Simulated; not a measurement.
# Monolayer SnBi₂Te₄ as photoemission might map it

A single sheet of SnBi₂Te₄, cut from the crystal (space group R3̄m), with relaxed atoms (a = 4.439 Å in the plane). On the left, the states along lines of the zone; on the right, cuts at fixed wave vector, each scaled to its own maximum. Calculated with the PBEsol functional (a plane-wave cutoff of 420 eV and 6 × 6 × 1 k-points). Zero is the highest filled state on the path.

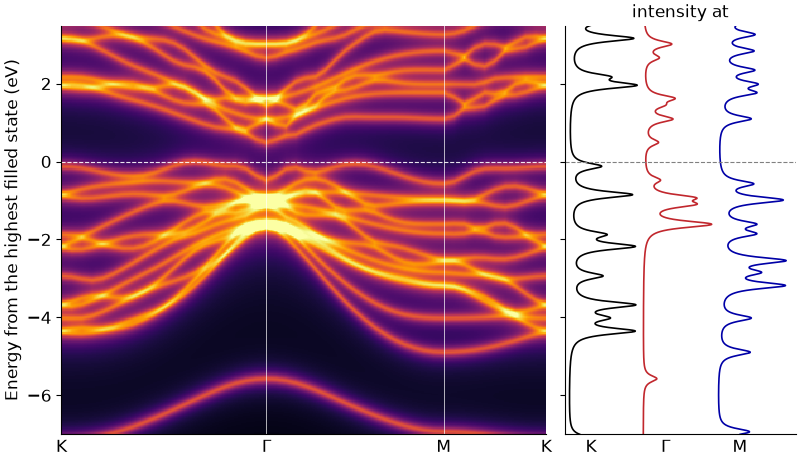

## Read from the plot

1. At which energies does the curve at M peak, counting down from zero?
2. Is this a metal or does it have a gap?

## Answers

1. At −0.57 and −0.99 eV (and deeper ones).
2. The highest filled state on the path lies between Γ and K, about 35 % of the way from Γ, the lowest empty one at Γ: an indirect gap of 0.49 eV, with 0.85 eV for the smallest vertical step, between Γ and M, about 17 % of the way from Γ.

For this picture levels are drawn 200 meV wide (full width at half height), and joined by number between the computed points, so a crossing can look like a narrow gap; bright means much weight. Kohn–Sham levels stand in for the energies that photoemission would measure, and matrix elements, which fade or hide some bands in a real spectrum, are left out. Photoemission itself sees only the part below zero. Gaps from this functional are too small as a rule. Spin–orbit coupling is left out; a second run with it takes the gap on the mesh from 0.61 to 0.16 eV.

Run time: 27 s on 4 threads of Arm Neoverse V1, shared host (SCF, states at listed k-points, fields at the nuclei and DOS, PBEsol, SnBi2Te4, 7 atoms, k-mesh 6×6×1, cutoff 420 eV).
